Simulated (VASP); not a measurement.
# NbCrP: structure and properties in VASP

How well does r2SCAN reproduce what experiment finds for NbCrP? The cell is relaxed first, and properties follow on it. The steps: relaxing cell and atoms (r2SCAN), second relaxation, single point with fields (r2SCAN), band structure (r2SCAN), density of states (r2SCAN) and field gradients at the nuclei (r2SCAN). The start is a computed cell from the Materials Project.

Program: VASP 6.6.1. Level of theory: r2SCAN, spin-polarised from a ferromagnetic start; plane waves and PAW (Nb_sv, Cr_pv, P). Results are calculated unless marked as measured.

The experiments to compare with:

For NbCrP, orthorhombic TiNiSi-type (Sn-flux grown twinned crystal, 300 K), “First-order phase transition to a nonmagnetic ground state in nonsymmorphic NbCrP” (2020, arxiv:2011.03229) gives, by single-crystal x-ray diffraction: lattice constant a (a, Pnma setting) 6.2275 ± 0.0006 Å [twinned Sn-flux crystal, refined composition NbCr0.995P; room temperature]; lattice constant b (b, Pnma setting) 3.5255 ± 0.0003 Å [twinned Sn-flux crystal, refined composition NbCr0.995P; room temperature]; lattice constant c (c, Pnma setting) 7.3775 ± 0.0006 Å [twinned Sn-flux crystal, refined composition NbCr0.995P; room temperature].

**1. Starting point**

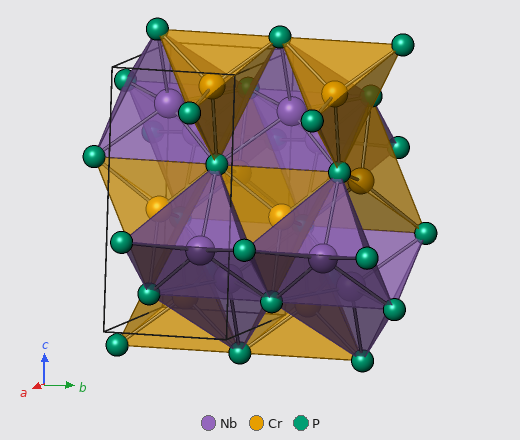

Start, viewed slightly off an axis; niobium purple, chromium orange, phosphorus teal. 1×2×1 cells are drawn. Some periodic images of atoms are drawn too.

**2. Relaxing cell and atoms (r2SCAN)**

Properties are meant for the cell that this level of theory prefers, so cell and atoms are relaxed first (ISIF = 3) until forces and stress are small; EDIFFG sets the threshold. r2SCAN adds the kinetic-energy density, costs more than a GGA and is run with LASPH.

Input file INCAR:

```
SYSTEM = NbCrP
PREC = Accurate
ENCUT = 400
EDIFF = 1E-06
NELM = 100
ISMEAR = 0
SIGMA = 0.05
LREAL = .FALSE.
ALGO = Normal
METAGGA = R2SCAN
LASPH = .TRUE.
NBANDS = 87
ISPIN = 2
MAGMOM = 0 0 0 0 3 3 3 3 0 0 0 0
LMAXMIX = 4
LORBIT = 11
LWAVE = .FALSE.
LCHARG = .FALSE.
KPAR = 8
IBRION = 2
NSW = 60
ISIF = 3
EDIFFG = -0.01
```

Input file POSCAR:

```
NbCrP
1.0
    6.2884547106      0.0000000000      0.0000000000
    0.0000000000      3.5360822200      0.0000000000
    0.0000000000      0.0000000000      7.4213666007
Nb Cr P
4 4 4
Direct
    0.5300557600      0.2500000000      0.8267057800
    0.0300557600      0.2500000000      0.6732942200
    0.9699442400      0.7500000000      0.3267057700
    0.4699442400      0.7500000000      0.1732942300
    0.3570215600      0.7500000000      0.5622066200
    0.1429784400      0.2500000000      0.0622066200
    0.8570215600      0.7500000000      0.9377933800
    0.6429784400      0.2500000000      0.4377933800
    0.2699073200      0.2500000000      0.3705804100
    0.7699073200      0.2500000000      0.1294195900
    0.7300926800      0.7500000000      0.6294195900
    0.2300926800      0.7500000000      0.8705804100
```

Input file KPOINTS:

```
Automatic mesh
0
Gamma
4 6 3
0 0 0
```

The projector-augmented-wave data sets are Nb_sv, Cr_pv and P (PBE family, release 64).

Started as:

```
mpirun -np 8 vasp_std
```

The program printed:

```text
[banner, memory and clock lines left out]
running    8 mpi-ranks, on    1 nodes
 distrk:  each k-point on    1 cores,    8 groups
 distr:  one band on    1 cores,    1 groups

 POSCAR found type information on POSCAR NbCrP
 POSCAR found :  3 types and      12 ions
|                                                                             |
|           W    W    AA    RRRRR   N    N  II  N    N   GGGG   !!!           |
|           W    W   A  A   R    R  NN   N  II  NN   N  G    G  !!!           |
|           W    W  A    A  R    R  N N  N  II  N N  N  G       !!!           |
|           W WW W  AAAAAA  RRRRR   N  N N  II  N  N N  G  GGG   !            |
|           WW  WW  A    A  R   R   N   NN  II  N   NN  G    G                |
|           W    W  A    A  R    R  N    N  II  N    N   GGGG   !!!           |
|                                                                             |
|     For optimal performance we recommend to set                             |
|       NCORE = 2 up to number-of-cores-per-socket                            |
|     NCORE specifies how many cores store one orbital (NPAR=cpu/NCORE).      |
|     This setting can greatly improve the performance of VASP for DFT.       |
|     The default, NCORE=1 might be grossly inefficient on modern             |
|     multi-core architectures or massively parallel machines. Do your        |
|     Unfortunately you need to use the default for GW and RPA                |
|     calculations (for HF NCORE is supported but not extensively tested      |
|     yet).                                                                   |
|                                                                             |

|                                                                             |
|               ----> ADVICE to this user running VASP <----                  |
|                                                                             |
|     You enforced a specific xc type in the INCAR file but a different       |
|     [... a line on the potential file left out ...]
|     I HOPE YOU KNOW WHAT YOU ARE DOING!                                     |
|                                                                             |

 LDA part: xc-table for (None), standard interpolation
 POSCAR, INCAR and KPOINTS ok, starting setup
 FFT: planning ... GRIDC
 FFT: planning ... GRID_SOFT
 FFT: planning ... GRID
 WAVECAR not read
 entering main loop
       N       E                     dE             d eps       ncg     rms          rms(c)
DAV:   1     0.130065608360E+04    0.13007E+04   -0.55407E+04  8472   0.129E+03
DAV:   2    -0.112843595403E+03   -0.14135E+04   -0.13532E+04  8352   0.493E+02
DAV:   3    -0.235354015300E+03   -0.12251E+03   -0.11406E+03 12120   0.136E+02
DAV:   4    -0.248056018167E+03   -0.12702E+02   -0.12370E+02 13136   0.354E+01
DAV:   5    -0.248988353818E+03   -0.93234E+00   -0.92144E+00 13888   0.828E+00    0.432E+01
DAV:   6    -0.214140600217E+03    0.34848E+02   -0.87191E+01  9612   0.552E+01    0.362E+01
DAV:   7    -0.206308531198E+03    0.78321E+01   -0.50747E+01 10144   0.489E+01    0.190E+01
DAV:   8    -0.204129402898E+03    0.21791E+01   -0.86022E+00 10112   0.145E+01    0.687E+00
DAV:   9    -0.204539108149E+03   -0.40971E+00   -0.18601E+00 11993   0.488E+00    0.443E+00
DAV:  10    -0.204601147475E+03   -0.62039E-01   -0.54572E-01 10721   0.303E+00    0.192E+00
DAV:  11    -0.204628915089E+03   -0.27768E-01   -0.99726E-02 11886   0.140E+00    0.126E+00
DAV:  12    -0.204634009480E+03   -0.50944E-02   -0.18234E-02 11884   0.461E-01    0.822E-01
DAV:  13    -0.204634554795E+03   -0.54532E-03   -0.43122E-03 11812   0.218E-01    0.374E-01
DAV:  14    -0.204634854159E+03   -0.29936E-03   -0.69694E-04 11659   0.109E-01    0.132E-01
DAV:  15    -0.204634938223E+03   -0.84064E-04   -0.48993E-04 10921   0.800E-02    0.543E-02
DAV:  16    -0.204634944834E+03   -0.66106E-05   -0.55859E-05 13216   0.288E-02    0.239E-02
DAV:  17    -0.204634926947E+03    0.17887E-04   -0.65536E-06  9825   0.994E-03    0.108E-02
DAV:  18    -0.204634930953E+03   -0.40066E-05   -0.11727E-06  6585   0.543E-03    0.420E-03
DAV:  19    -0.204634930851E+03    0.10199E-06   -0.28097E-07  6297   0.296E-03
   1 F= -.20463493E+03 E0= -.20463221E+03  d E =-.204635E+03  mag=     7.6488
 curvature:   0.00 expect dE= 0.000E+00 dE for cont linesearch  0.000E+00
 trial: gam= 0.00000 g(F)=  0.273E-02 g(S)=  0.618E-01 ort = 0.000E+00 (trialstep = 0.100E+01)
 search vector abs. value=  0.646E-01
 bond charge predicted
       N       E                     dE             d eps       ncg     rms          rms(c)
DAV:   1    -0.205579352349E+03   -0.94442E+00   -0.24311E+01  8408   0.309E+01    0.979E+00
DAV:   2    -0.206144595222E+03   -0.56524E+00   -0.87806E+00 10034   0.186E+01    0.121E+01
DAV:   3    -0.204674482167E+03    0.14701E+01   -0.29613E+00 10453   0.124E+01    0.316E+00
DAV:   4    -0.204604329351E+03    0.70153E-01   -0.62400E-01 10626   0.373E+00    0.990E-01
DAV:   5    -0.204613414977E+03   -0.90856E-02   -0.93075E-02 13010   0.102E+00    0.712E-01
DAV:   6    -0.204613739991E+03   -0.32501E-03   -0.92542E-03 13233   0.390E-01    0.416E-01
DAV:   7    -0.204615934415E+03   -0.21944E-02   -0.64378E-03 14568   0.215E-01    0.209E-01
DAV:   8    -0.204616409591E+03   -0.47518E-03   -0.83534E-04 13681   0.991E-02    0.895E-02
DAV:   9    -0.204616484603E+03   -0.75013E-04   -0.24031E-04 13313   0.474E-02    0.335E-02
DAV:  10    -0.204616496494E+03   -0.11891E-04   -0.28029E-05 12360   0.192E-02    0.169E-02
DAV:  11    -0.204616493943E+03    0.25508E-05   -0.58545E-06 11097   0.123E-02    0.612E-03
DAV:  12    -0.204616493376E+03    0.56696E-06   -0.60749E-07  5784   0.356E-03
   2 F= -.20461649E+03 E0= -.20461352E+03  d E =0.184375E-01  mag=     7.4670
[...]
3 F= -.20464785E+03 E0= -.20464495E+03  d E =-.129178E-01  mag=     7.5819
[...]
4 F= -.20464829E+03 E0= -.20464546E+03  d E =-.439596E-03  mag=     7.5956
[...]
5 F= -.20464830E+03 E0= -.20464549E+03  d E =-.454475E-03  mag=     7.5995
[...]
6 F= -.20464830E+03 E0= -.20464549E+03  d E =-.453793E-03  mag=     7.5989
[...]
7 F= -.20464843E+03 E0= -.20464564E+03  d E =-.127357E-03  mag=     7.6027
[...]
8 F= -.20464847E+03 E0= -.20464570E+03  d E =-.168890E-03  mag=     7.6068
 curvature:  -1.11 expect dE=-0.147E-03 dE for cont linesearch -0.145E-08
 trial: gam= 0.70558 g(F)=  0.355E-04 g(S)=  0.974E-04 ort = 0.544E-06 (trialstep = 0.102E+01)
 search vector abs. value=  0.246E-03
 bond charge predicted
       N       E                     dE             d eps       ncg     rms          rms(c)
DAV:   1    -0.204648671769E+03   -0.20110E-03   -0.47427E-02  9294   0.154E+00    0.289E-01
DAV:   2    -0.204649849582E+03   -0.11778E-02   -0.12860E-02  9626   0.692E-01    0.369E-01
DAV:   3    -0.204648581613E+03    0.12680E-02   -0.25823E-03  9691   0.368E-01    0.921E-02
DAV:   4    -0.204648540783E+03    0.40830E-04   -0.45193E-04 10102   0.114E-01    0.296E-02
DAV:   5    -0.204648542108E+03   -0.13247E-05   -0.84755E-05 13755   0.341E-02    0.192E-02
DAV:   6    -0.204648545634E+03   -0.35259E-05   -0.68517E-06 11053   0.117E-02    0.103E-02
DAV:   7    -0.204648550532E+03   -0.48977E-05   -0.52117E-06 10408   0.683E-03    0.634E-03
DAV:   8    -0.204648552328E+03   -0.17964E-05   -0.83884E-07  5475   0.436E-03    0.172E-03
DAV:   9    -0.204648552730E+03   -0.40176E-06   -0.42927E-07  5009   0.320E-03
   9 F= -.20464855E+03 E0= -.20464579E+03  d E =-.813567E-04  mag=     7.6044
 trial-energy change:   -0.000081  1 .order   -0.000046   -0.000136    0.000044
 step:   0.8990(harm=  0.7733)  dis= 0.00107  next Energy=  -204.648555 (dE=-0.839E-04)
 reached required accuracy - stopping structural energy minimisation
```

Elapsed: 19 min, on 8 MPI ranks of AMD EPYC 7R43, shared host; peak memory 4 GiB.

The logs omit lines about the potential files and the build; timing stands in the text.

Parts of OUTCAR (step 2):

```text
ion  position               nearest neighbor table
   1  0.530  0.250  0.827-  12 2.61  12 2.61  11 2.62  11 2.62  10 2.71   7 2.83   7 2.83   5 2.86
                             5 2.86   8 2.97   6 3.00
   2  0.030  0.250  0.673-  11 2.61  11 2.61  12 2.62  12 2.62   9 2.71   5 2.83   5 2.83   7 2.86
                             7 2.86   6 2.97   8 3.00
   3  0.970  0.750  0.327-   9 2.61   9 2.61  10 2.62  10 2.62  11 2.71   8 2.83   8 2.83   6 2.86
                             6 2.86   7 2.97   5 3.00
   4  0.470  0.750  0.173-  10 2.61  10 2.61   9 2.62   9 2.62  12 2.71   6 2.83   6 2.83   8 2.86
                             8 2.86   5 2.97   7 3.00
   5  0.357  0.750  0.562-   9 2.33   9 2.33  11 2.40  12 2.42   8 2.69   8 2.69   2 2.83   2 2.83
                             1 2.86   1 2.86   4 2.97   3 3.00
   6  0.143  0.250  0.062-  12 2.33  12 2.33  10 2.40   9 2.42   7 2.69   7 2.69   4 2.83   4 2.83
                             3 2.86   3 2.86   2 2.97   1 3.00
   7  0.857  0.750  0.938-  10 2.33  10 2.33  12 2.40  11 2.42   6 2.69   6 2.69   1 2.83   1 2.83
                             2 2.86   2 2.86   3 2.97   4 3.00
   8  0.643  0.250  0.438-  11 2.33  11 2.33   9 2.40  10 2.42   5 2.69   5 2.69   3 2.83   3 2.83
                             4 2.86   4 2.86   1 2.97   2 3.00
   9  0.270  0.250  0.371-   5 2.33   5 2.33   8 2.40   6 2.42   3 2.61   3 2.61   4 2.62   4 2.62
                             2 2.71
  10  0.770  0.250  0.129-   7 2.33   7 2.33   6 2.40   8 2.42   4 2.61   4 2.61   3 2.62   3 2.62
                             1 2.71
  11  0.730  0.750  0.629-   8 2.33   8 2.33   5 2.40   7 2.42   2 2.61   2 2.61   1 2.62   1 2.62
                             3 2.71
  12  0.230  0.750  0.871-   6 2.33   6 2.33   7 2.40   5 2.42   1 2.61   1 2.61   2 2.62   2 2.62
                             4 2.71

  LATTYP: Found a simple orthorhombic cell.
 ALAT       =     3.5360822200
 B/A-ratio  =     1.7783677865
 C/A-ratio  =     2.0987539709

 Subroutine GETGRP returns: Found  8 space group operations
 (whereof  2 operations were pure point group operations)

The static configuration has the point symmetry S_2 .
 The point group associated with its full space group is D_2h.

 Found     24 irreducible k-points:

   k-points           NKPTS =     24   k-points in BZ     NKDIM =     24   number of bands    NBANDS=     87

   dimension x,y,z NGX =    42 NGY =   24 NGZ =   48
   dimension x,y,z NGXF=    84 NGYF=   48 NGZF=   96

   ENCUT  =  400.0 eV  29.40 Ry    5.42 a.u.  10.25  5.77 12.10*2*pi/ulx,y,z

   NELECT =     120.0000    total number of electrons

 k-points in reciprocal lattice and weights: Automatic mesh
   0.00000000  0.00000000  0.00000000       0.014
   0.25000000  0.00000000  0.00000000       0.028
   0.50000000  0.00000000  0.00000000       0.014
   0.00000000  0.16666667  0.00000000       0.028
   0.25000000  0.16666667  0.00000000       0.056
   0.50000000  0.16666667  0.00000000       0.028
   0.00000000  0.33333333  0.00000000       0.028
   0.25000000  0.33333333  0.00000000       0.056
   0.50000000  0.33333333  0.00000000       0.028
[...]
0.25000000  0.50000000  0.33333333       0.056
   0.50000000  0.50000000  0.33333333       0.028

 average (electrostatic) potential at core
       1 -82.0971       2 -82.0971       3 -82.0971       4 -82.0971       5 -68.9656
       6 -68.9656       7 -68.9656       8 -68.9656       9 -79.9384      10 -79.9384
      11 -79.9384      12 -79.9384

 E-fermi :  12.1360

 spin component 1
 k-point     1 :       0.0000    0.0000    0.0000
  band No.  band energies     occupation
    ...
     59      11.1833      1.00000
     60      11.4188      1.00000
     61      11.5278      1.00000
     62      11.6007      1.00000
     63      11.8839      1.00000
     64      12.3374      0.00000
     65      12.5018      0.00000
     66      12.7700      0.00000
     67      12.9666      0.00000
     68      13.0408      0.00000
    ...

 k-point     2 :       0.2500    0.0000    0.0000
  band No.  band energies     occupation
    ...
     60      11.4735      1.00000
     61      11.6019      1.00000
     62      11.6317      1.00000
     63      12.0294      0.99872
     64      12.1175      0.70019
     65      12.2828      0.00002
     66      12.8058      0.00000
     67      12.9904      0.00000
     68      12.9947      0.00000
     69      13.5811      0.00000
    ...

 k-point     3 :       0.5000    0.0000    0.0000
  band No.  band energies     occupation
    ...
     60      11.4502      1.00000
     61      11.5166      1.00000
     62      11.5166      1.00000
     63      11.8482      1.00000
     64      11.8482      1.00000
     65      12.4981      0.00000
     66      12.4981      0.00000
     67      12.7971      0.00000
     68      12.7971      0.00000
     69      13.9960      0.00000
    ...

 k-point     4 :       0.0000    0.1667    0.0000
  band No.  band energies     occupation
    ...
     59      11.0852      1.00000
     60      11.5109      1.00000
     61      11.7152      1.00000
     62      11.7465      1.00000
     63      11.8085      1.00000
     64      12.3281      0.00000
     65      12.5062      0.00000
     66      12.9002      0.00000
     67      12.9110      0.00000
     68      13.2101      0.00000
    ...

 k-point     5 :       0.2500    0.1667    0.0000
  band No.  band energies     occupation
    ...
     59      11.3051      1.00000
     60      11.4511      1.00000
     61      11.6703      1.00000
     62      11.7057      1.00000
     63      11.8515      1.00000
     64      12.3389      0.00000
     65      12.5575      0.00000
     66      12.6574      0.00000
     67      12.9134      0.00000
     68      13.0023      0.00000
    ...

 k-point     6 :       0.5000    0.1667    0.0000
  band No.  band energies     occupation
    ...
     60      11.3235      1.00000
     61      11.6649      1.00000
     62      11.6649      1.00000
     63      12.0140      0.99972
     64      12.0140      0.99972
     65      12.5125      0.00000
     66      12.5125      0.00000
     67      12.8793      0.00000
     68      12.8793      0.00000
     69      13.7988      0.00000
    ...

  Total        0.0771157      0.1039081      0.0090326     -0.0000000      0.0000000      0.0000000
  in kB        0.7567659      1.0196901      0.0886405     -0.0000000      0.0000000      0.0000000
  external PRESSURE =       0.6216988 kB  Pullay stress =       0.0000000 kB

  energy-cutoff  :      400.00
  volume of cell :      163.26
      direct lattice vectors                 reciprocal lattice vectors
     6.265772083 -0.000000000  0.000000000     0.159597251 -0.000000000  0.000000000
     0.000000000  3.522393337  0.000000000     0.000000000  0.283897880  0.000000000
     0.000000000  0.000000000  7.397400656     0.000000000  0.000000000  0.135182620

 POSITION                                       TOTAL-FORCE (eV/Angst)
 -----------------------------------------------------------------------------------
      3.32554      0.88060      6.11698         0.000631     -0.000000     -0.003667
      0.19266      0.88060      4.97912         0.000631     -0.000000      0.003667
      6.07312      2.64180      2.41828        -0.000631      0.000000     -0.003667
      2.94023      2.64180      1.28042        -0.000631      0.000000      0.003667
      2.23695      2.64180      4.16059        -0.003045      0.000000      0.001085
      0.89593      0.88060      0.46189         0.003045     -0.000000      0.001085
      5.36984      2.64180      6.93551        -0.003045      0.000000     -0.001085
      4.02882      0.88060      3.23681         0.003045     -0.000000     -0.001085
      1.68451      0.88060      2.74064        -0.001916      0.000000     -0.000959
      4.81740      0.88060      0.95806        -0.001916      0.000000      0.000959
      4.58126      2.64180      4.65676         0.001916     -0.000000      0.000959
      1.44837      2.64180      6.43934         0.001916     -0.000000     -0.000959
 -----------------------------------------------------------------------------------
    total drift:                                0.000240      0.000000     -0.000184

  FREE ENERGIE OF THE ION-ELECTRON SYSTEM (eV)
  ---------------------------------------------------
  free  energy   TOTEN  =      -204.6485527299 eV

  energy  without entropy=     -204.6430174908  energy(sigma->0) =     -204.64578511

 reached required accuracy - stopping structural energy minimisation

 total charge
# of ion       s       p       d       tot
------------------------------------------
    1        2.151   6.028   2.466  10.645
    2        2.151   6.028   2.466  10.645
    3        2.151   6.028   2.466  10.645
    4        2.151   6.028   2.466  10.645
    5        0.451   6.377   4.322  11.150
    6        0.451   6.377   4.322  11.150
    7        0.451   6.377   4.322  11.150
    8        0.451   6.377   4.322  11.150
    9        0.986   1.551   0.000   2.537
   10        0.986   1.551   0.000   2.537
   11        0.986   1.551   0.000   2.537
   12        0.986   1.551   0.000   2.537
--------------------------------------------------
tot         14.354  55.824  27.150  97.328

 magnetization (x)
# of ion       s       p       d       tot
------------------------------------------
    1       -0.005  -0.001  -0.088  -0.094
    2       -0.005  -0.001  -0.088  -0.094
    3       -0.005  -0.001  -0.088  -0.094
    4       -0.005  -0.001  -0.088  -0.094
    5        0.031   0.036   1.920   1.986
    6        0.031   0.036   1.920   1.986
    7        0.031   0.036   1.920   1.986
    8        0.031   0.036   1.920   1.986
    9       -0.009  -0.041   0.000  -0.051
   10       -0.009  -0.041   0.000  -0.051
   11       -0.009  -0.041   0.000  -0.051
   12       -0.009  -0.041   0.000  -0.051
--------------------------------------------------
tot          0.066  -0.026   7.326   7.365

[... 6 further parts left out ...]
```

The magnetic state follows from one typed start and may not be the lowest. The k-mesh is coarse for a metal. The PAW data sets were made with PBE, which is usual practice but a small mismatch for other functionals. The run keeps the 8 symmetry operations of its start, so it cannot find a distortion of lower symmetry.

[end of part 1 of 5]

[Lines on the potential files, build, host, timing and source positions are cut from VASP's logs without a mark.]

[Logs are printed without paths, hosts, clocks, repeated set-up lines and the standing remarks that a program may print on its own settings, such as how far it seeks lower states.]

[Hosts, paths, dates, database ids (printed as entryN), source tags and the programs' standing remarks are cut or masked in the printed files.]

[A measured line is paired with the nearest computed mode of its activity, which favours agreement.]

[In band tables of VASP the shares of atoms and orbitals are scaled to a sum of 1 inside the atoms' spheres.]
